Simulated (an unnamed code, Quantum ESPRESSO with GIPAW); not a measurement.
# Solid-state NMR of KBF4 by GIPAW

Aim: the magnetic shielding tensor of every site in KBF4 and the field gradients at its nuclei.

Main program and level: Quantum ESPRESSO with GIPAW 8.0dev (patched build); DFT, PBEsol, plane-wave PAW (pslibrary 1.0.0 recipes), scalar-relativistic, GIPAW; a patched development version of the program.

### 1. Set-up

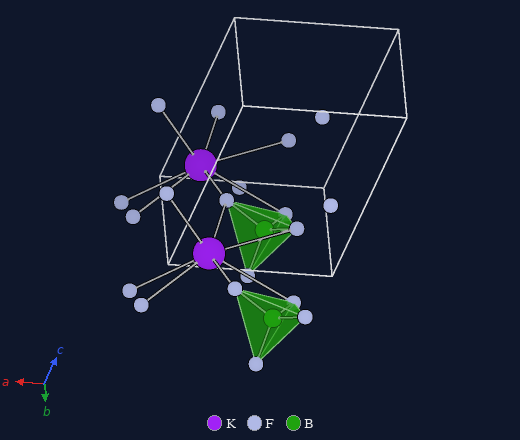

The cell as given, from a free direction (potassium purple, fluorine light blue, boron green). 1×2×1 cells are drawn. Bonds to atoms that aren't drawn are left out. Some periodic images of atoms are drawn too.

The cell is a computed entry of the Materials Project; it need not be the form that is stable at ambient conditions.

This structure had its atoms relaxed beforehand (DFT, PBEsol, plane-wave PAW, default files (PAW set soft_2), scalar-relativistic, the unnamed code), starting from the database entry, since shieldings follow bond lengths closely.

### 2. The SCF step

The shielding is a linear response of the occupied states, which this run provides. It is converged far beyond what an energy needs, since the response uses the wavefunctions themselves. No empty states are asked for: the response is solved without them. The mesh has a spacing of 0.41 Å⁻¹ at most. The PAW files were made with ld1.x from the pslibrary 1.0.0 recipes, with GIPAW reconstruction switched on (the recipe of F slightly mended, as the packaged one fails to give a sound file).

run_scf.py reads:

```python
from ase import Atoms
from ase.calculators.espresso import Espresso, EspressoProfile

atoms = Atoms(
    ['K', 'F', 'F', 'F', 'F', 'B'],
    cell=[
        [5.09193400, 0.00000000, 0.00000000],
        [-2.10047300, 4.68536600, 0.00000000],
        [-2.32154400, -1.74427100, 4.43147600],
    ],
    scaled_positions=[
        [0.93866716, 0.50771114, 0.35655846],
        [0.32833391, 0.96136031, 0.25432790],
        [0.46617043, 0.88599629, 0.90509157],
        [0.82164350, 0.96072734, 0.39548189],
        [0.30402268, 0.51046525, 0.09536038],
        [0.47716232, 0.82774067, 0.16117880],
    ],
    pbc=True,
)
atoms.calc = Espresso(
    profile=EspressoProfile(command='mpirun -np 4 pw.x -nk 4', pseudo_dir='./'),
    pseudopotentials={
        'K': 'K.pbesol-spn-kjpaw_psl.1.0.0-gipaw.UPF',
        'F': 'F.pbesol-n-kjpaw_psl.1.0.0-gipaw.UPF',
        'B': 'B.pbesol-n-kjpaw_psl.1.0.0-gipaw.UPF',
    },
    input_data={
        'control': {'calculation': 'scf', 'prefix': 'x', 'outdir': './tmp/'},
        'system': {'ecutwfc': 55, 'ecutrho': 330, 'nbnd': 20},
        'electrons': {'conv_thr': 1.0e-10, 'mixing_beta': 0.7, 'electron_maxstep': 100},
    },
    kpts=(4, 4, 4),
    koffset=(1, 1, 1),
)
print('energy', atoms.get_potential_energy(), 'eV')
```

ASE writes espresso.pwi from it and starts pw.x, whose log goes to espresso.pwo.

espresso.pwi reads:

```
&CONTROL
   calculation      = 'scf'
   outdir           = './tmp/'
   prefix           = 'x'
   pseudo_dir       = './'
/
&SYSTEM
   nbnd             = 20
   ecutwfc          = 55
   ecutrho          = 330
   ntyp             = 3
   nat              = 6
   ibrav            = 0
/
&ELECTRONS
   electron_maxstep = 100
   conv_thr         = 1e-10
   mixing_beta      = 0.7
/
&IONS
/
&CELL
/
&FCP
/
&RISM
/
ATOMIC_SPECIES
K 39.0983 K.pbesol-spn-kjpaw_psl.1.0.0-gipaw.UPF
F 18.998403163 F.pbesol-n-kjpaw_psl.1.0.0-gipaw.UPF
B 10.81 B.pbesol-n-kjpaw_psl.1.0.0-gipaw.UPF

K_POINTS automatic
4 4 4  1 1 1

CELL_PARAMETERS angstrom
5.09193400000000 0.00000000000000 0.00000000000000
-2.10047300000000 4.68536600000000 0.00000000000000
-2.32154400000000 -1.74427100000000 4.43147600000000

ATOMIC_POSITIONS angstrom
K 2.8854315319 1.7568779316 1.5800802581  
F -0.9378901850 4.0607081298 1.1270479850  
F -1.5885121267 2.5724919154 4.0108915703  
F 1.2476440267 3.8115316224 1.7525685040  
F 0.2544616280 2.2253821811 0.4225872353  
B 0.3168484363 3.5971284854 0.7142599839
```

The run is started by

```bash
$ python run_scf.py
```

Output:

```text
Warning: card &CELL ignored
Warning: card &FCP ignored
Warning: card &RISM ignored

     bravais-lattice index     =            0
     lattice parameter (alat)  =       9.6224  a.u.
     unit-cell volume          =     713.4627 (a.u.)^3
     number of atoms/cell      =            6
     number of atomic types    =            3
     number of electrons       =        40.00
     number of Kohn-Sham states=           20
     kinetic-energy cutoff     =      55.0000  Ry
     charge density cutoff     =     330.0000  Ry
     scf convergence threshold =      1.0E-10
     mixing beta               =       0.7000
     number of iterations used =            8  plain     mixing
     Exchange-correlation= SLA-PW-PSX-PSC
                           (   1   4  10   8   0   0   0)
[...]
K                 9.00    39.09830     K ( 1.00)
     F                 7.00    18.99840     F ( 1.00)
     B                 3.00    10.81000     B ( 1.00)

     No symmetry found
[...]
number of k points=    32
[...]
Dense  grid:    72159 G-vectors     FFT dimensions: (  60,  60,  60)

     Smooth grid:    39277 G-vectors     FFT dimensions: (  45,  45,  48)

     Check: negative core charge=   -0.000003

     Initial potential from superposition of free atoms

     starting charge      39.9811, renormalised to      40.0000
     Starting wfcs are   28 randomized atomic wfcs

     Self-consistent Calculation

     iteration #  1     ecut=    55.00 Ry     beta= 0.70
     Davidson diagonalization with overlap
     ethr =  1.00E-02,  avg # of iterations =  2.0

     total energy              =    -358.13412231 Ry
     estimated scf accuracy    <       0.45159229 Ry

     iteration #  2     ecut=    55.00 Ry     beta= 0.70
     Davidson diagonalization with overlap
     ethr =  1.13E-03,  avg # of iterations =  3.0

     total energy              =    -358.27043986 Ry
     estimated scf accuracy    <       0.31041102 Ry

     iteration #  3     ecut=    55.00 Ry     beta= 0.70
     Davidson diagonalization with overlap
     ethr =  7.76E-04,  avg # of iterations =  2.0

     total energy              =    -358.32507976 Ry
     estimated scf accuracy    <       0.00328121 Ry

[...]
total energy              =    -358.32726297 Ry
[...]
iteration # 12     ecut=    55.00 Ry     beta= 0.70
     Davidson diagonalization with overlap
     ethr =  7.18E-12,  avg # of iterations =  2.0

     total energy              =    -358.32726297 Ry
     estimated scf accuracy    <          5.5E-10 Ry

     iteration # 13     ecut=    55.00 Ry     beta= 0.70
     Davidson diagonalization with overlap
     ethr =  1.38E-12,  avg # of iterations =  3.0

     End of self-consistent calculation
     [one-electron energies left out]

!    total energy              =    -358.32726297 Ry
     total all-electron energy =     -2049.568173 Ry
     estimated scf accuracy    <          1.5E-11 Ry

     The total energy is the sum of the following terms:
     one-electron contribution =    -188.93905118 Ry
     hartree contribution      =     112.98336245 Ry
     xc contribution           =     -52.05527306 Ry
     ewald contribution        =    -128.56234472 Ry
     one-center paw contrib.   =    -101.75395646 Ry

     convergence has been achieved in  13 iterations
[...]
JOB DONE.
```

It took 25 s on 4 MPI ranks of AMD EPYC 7R43, shared host; peak memory 0.67 GiB.

It converged in 13 cycles to an estimated accuracy of 1e-11 Ry, on 32 irreducible k-points.

### 3. Shieldings

A uniform field breaks periodicity, so gipaw.x applies it as a wave of small q and takes the limit. It solves for the first-order states, builds the induced current and gets the field at each nucleus by Biot–Savart; the PAW spheres add what the smooth waves miss near the nuclei. pawproj makes the reconstruction use the PAW data sets' own projectors.

nmr.in reads:

```
&inputgipaw
  job = 'nmr'
  prefix = 'x'
  tmp_dir = './tmp/'
  restart_mode = 'from_scratch'
  verbosity = 'low'
  q_gipaw = 0.01
  spline_ps = .true.
  conv_threshold = 1.0d-14
  use_nmr_macroscopic_shape = .false.
  pawproj(1) = .true.
  pawproj(2) = .true.
  pawproj(3) = .true.
/
```

The run is started by

```bash
$ mpirun -np 4 gipaw.x -in nmr.in > nmr.out
```

Output:

```text
[banner, memory and clock lines left out]
[a note of our patched build left out]

     Parallelizing q-star over 1 images

     IMPORTANT: XC functional enforced from input :
     Exchange-correlation= PBESOL
                           (   1   4  10   8   0   0   0)
     Any further DFT definition will be discarded
     Please, verify this is what you really want

     Check: negative core charge=   -0.000003
[...]
projs nearly linearly dependent: l=0  n1,n2= 1, 2  s=  0.99583929
[...]
alpha_pv=     50.4815 eV

     spline_ps is .false., expect some extrapolation errors

     q-space interpolation up to    66.00 Rydberg

     GIPAW job: nmr
     NMR macroscopic correction: no
[...]
Computing the magnetic susceptibility     isolve=0    ethr=  0.1000E-13
     Starting from scratch
     k-point #    1 of    32      pool #  1    cpu time:       1.8
[...]
End of magnetic susceptibility calculation

     f-sum rule (1st term):
           -35.2645         -0.0010         -0.0000
            -0.0010        -35.2664         -0.0005
             0.0000         -0.0005        -35.2650

     f-sum rule (2nd term):
            -1.5539          0.0010          0.0000
             0.0010         -1.5520          0.0005
             0.0000          0.0006         -1.5534

     f-sum rule (should be   -36.8071):
           -36.8184          0.0000          0.0000
             0.0000        -36.8184          0.0000
             0.0000          0.0000        -36.8184

[... susceptibilities left out ...]
     Contributions to the NMR chemical shifts: -------------------------------

     Macroscopic shape contribution in ppm:                    0.00
             0.0000          0.0000          0.0000
             0.0000          0.0000          0.0000
             0.0000          0.0000          0.0000

     Core contribution in ppm:

     Atom  1  K   pos: (  0.566667  0.345032  0.310310)  core sigma:        1192.38
     Atom  2  F   pos: ( -0.184191  0.797479  0.221340)  core sigma:         305.83
     Atom  3  F   pos: ( -0.311966  0.505209  0.787695)  core sigma:         305.83
     Atom  4  F   pos: (  0.245024  0.748543  0.344185)  core sigma:         305.83
     Atom  5  F   pos: (  0.049973  0.437041  0.082991)  core sigma:         305.83
     Atom  6  B   pos: (  0.062226  0.706437  0.140273)  core sigma:         164.77

     Bare contribution in ppm:

     Atom  1  K   pos: (  0.566667  0.345032  0.310310)  bare sigma:         126.46
[...]
Atom  2  F   pos: ( -0.184191  0.797479  0.221340)  bare sigma:          93.99
[...]
Atom  3  F   pos: ( -0.311966  0.505209  0.787695)  bare sigma:          94.19
[...]
Atom  4  F   pos: (  0.245024  0.748543  0.344185)  bare sigma:          92.64
[...]
Atom  5  F   pos: (  0.049973  0.437041  0.082991)  bare sigma:          95.20
[...]
Atom  6  B   pos: (  0.062226  0.706437  0.140273)  bare sigma:         -44.89
[...]
Diamagnetic contribution in ppm:

     Atom  1  K   pos: (  0.566667  0.345032  0.310310)  dia sigma:          -3.50
[...]
Atom  2  F   pos: ( -0.184191  0.797479  0.221340)  dia sigma:          43.33
[...]
Atom  3  F   pos: ( -0.311966  0.505209  0.787695)  dia sigma:          43.36
[...]
Atom  4  F   pos: (  0.245024  0.748543  0.344185)  dia sigma:          43.36
[...]
Atom  5  F   pos: (  0.049973  0.437041  0.082991)  dia sigma:          43.31
[...]
Atom  6  B   pos: (  0.062226  0.706437  0.140273)  dia sigma:           2.93
[...]
Paramagnetic contribution in ppm:

     Atom  1  K   pos: (  0.566667  0.345032  0.310310)  para sigma:        -193.02
[...]
Atom  2  F   pos: ( -0.184191  0.797479  0.221340)  para sigma:         158.48
[...]
Atom  3  F   pos: ( -0.311966  0.505209  0.787695)  para sigma:         159.25
[...]
Atom  4  F   pos: (  0.245024  0.748543  0.344185)  para sigma:         152.13
[...]
Atom  5  F   pos: (  0.049973  0.437041  0.082991)  para sigma:         164.23
[...]
Atom  6  B   pos: (  0.062226  0.706437  0.140273)  para sigma:         -30.75
[...]
Paramagnetic US occ-occ contribution in ppm:

     Atom  1  K   pos: (  0.566667  0.345032  0.310310)  para_oo sigma:          -0.86
[...]
Atom  2  F   pos: ( -0.184191  0.797479  0.221340)  para_oo sigma:          -0.66
[...]
Atom  3  F   pos: ( -0.311966  0.505209  0.787695)  para_oo sigma:          -0.59
[...]
Atom  4  F   pos: (  0.245024  0.748543  0.344185)  para_oo sigma:          -0.59
[...]
Atom  5  F   pos: (  0.049973  0.437041  0.082991)  para_oo sigma:          -0.64
[...]
Atom  6  B   pos: (  0.062226  0.706437  0.140273)  para_oo sigma:          -0.19
[...]
Paramagnetic US L_R Q_R contribution in ppm:

     Atom  1  K   pos: (  0.566667  0.345032  0.310310)  para_lq sigma:         103.47
[...]
Atom  2  F   pos: ( -0.184191  0.797479  0.221340)  para_lq sigma:        -298.45
[...]
Atom  3  F   pos: ( -0.311966  0.505209  0.787695)  para_lq sigma:        -298.38
[...]
Atom  4  F   pos: (  0.245024  0.748543  0.344185)  para_lq sigma:        -298.07
[...]
Atom  5  F   pos: (  0.049973  0.437041  0.082991)  para_lq sigma:        -298.68
[...]
Atom  6  B   pos: (  0.062226  0.706437  0.140273)  para_lq sigma:          -4.92
[...]
Total NMR chemical shifts in ppm: ---------------------------------------
     (adopting the Simpson convention for anisotropy and asymmetry)-----------

     Atom  1  K   pos: (  0.566667  0.345032  0.310310)  Total sigma:        1224.93
          1220.1239          0.5235          1.2558
             0.9585       1240.7357          4.8896
             0.5939          5.4505       1213.9408

     K       1    anisotropy:     25.20    eta:    0.4330
[...]
Atom  2  F   pos: ( -0.184191  0.797479  0.221340)  Total sigma:         302.52
           328.9472         -4.5255        -11.2782
            -4.1095        292.6599          2.3598
           -11.2252          3.3207        285.9433

     F       2    anisotropy:     44.69    eta:    0.3196
[...]
Atom  3  F   pos: ( -0.311966  0.505209  0.787695)  Total sigma:         303.65
           281.1294          7.7815         -8.4055
             8.3480        291.1485        -11.3115
           -11.7741        -16.7986        338.6778

     F       3    anisotropy:     61.65    eta:    0.3184
[...]
Atom  4  F   pos: (  0.245024  0.748543  0.344185)  Total sigma:         295.31
           298.7177         -5.6167         23.3495
            -7.3498        291.9112          1.4083
            22.4920          2.0477        295.2967

     F       4    anisotropy:     37.71    eta:    0.8261
[...]
Atom  5  F   pos: (  0.049973  0.437041  0.082991)  Total sigma:         309.25
           295.9348          3.0810         -0.2401
             4.4099        335.8615          5.6703
             1.6880          8.5205        295.9407

     F       5    anisotropy:     42.28    eta:    0.0312
[...]
Atom  6  B   pos: (  0.062226  0.706437  0.140273)  Total sigma:          86.94
            87.2129         -0.2131         -0.5954
            -0.1034         87.7837          0.0916
            -0.8295         -0.0966         85.8285

     B       6    anisotropy:     -2.12    eta:    0.2802
[...]
```

Run time: 5.4 min. Hardware: 4 MPI ranks; peak memory 0.41 GiB.

The f-sum rule is met to 0.011 of 36.8 (0.03 %). Converged shieldings require that this miss be small, but a small miss does not prove them.

From the symmetric part of each tensor, with principal values σ11 ≤ σ22 ≤ σ33: σ_iso is their mean, the span is σ33 − σ11 and the skew 3(σ_iso − σ22)/span. (gipaw.x prints an anisotropy in another convention.)

| site | atom no. | atoms in cell | σ_iso (ppm) | span (ppm) | skew |
| --- | --- | --- | --- | --- | --- |
| K | 1 | 1 | 1224.9 | 28.8 | 0.50 |
| F(1) | 2 | 1 | 302.5 | 49.5 | 0.61 |
| F(2) | 3 | 1 | 303.7 | 68.2 | 0.62 |
| F(3) | 4 | 1 | 295.3 | 48.1 | 0.14 |
| F(4) | 5 | 1 | 309.2 | 42.7 | 0.96 |
| B | 6 | 1 | 86.9 | 2.3 | -0.66 |

The macroscopic shape term is switched off. For a spherical sample the valence susceptibility of this run would add about 6 ppm to every site, a rough estimate, since the susceptibility converges slowly and lacks part of the PAW terms. Differences within the crystal don't depend on it, but shieldings of different compounds can't be compared to better than a few ppm without it.

In this run the largest span is that of F(2) (site symmetry 1), with principal values 276.6, 289.6 and 344.8 ppm.

How the isotropic values are made up (ppm). The core part is that of the free atom's core; bare is the current of the smooth valence states; the last two are what the PAW spheres add to the diamagnetic and the paramagnetic current:

| site | core | bare | reconstruction, dia | reconstruction, para |
| --- | --- | --- | --- | --- |
| K | 1192.4 | 126.5 | -3.5 | -90.4 |
| F(1) | 305.8 | 94.0 | 43.3 | -140.6 |
| F(2) | 305.8 | 94.2 | 43.4 | -139.7 |
| F(3) | 305.8 | 92.6 | 43.4 | -146.5 |
| F(4) | 305.8 | 95.2 | 43.3 | -135.1 |
| B | 164.8 | -44.9 | 2.9 | -35.9 |

[end of part 1 of 2]

[Banner, clock, file and message-heading lines were taken out of the pw.x and gipaw.x logs.]

[Logs are printed without paths, hosts, clocks, repeated set-up lines and the standing remarks that a program may print on its own settings, such as how far it seeks lower states.]

[Hosts, paths, dates, database ids (printed as entryN), source tags and the programs' standing remarks are cut or masked in the printed files.]

[Where no reference line passes its bar on scatter, no shift is given, so a measured shift of this compound may stand uncompared.]
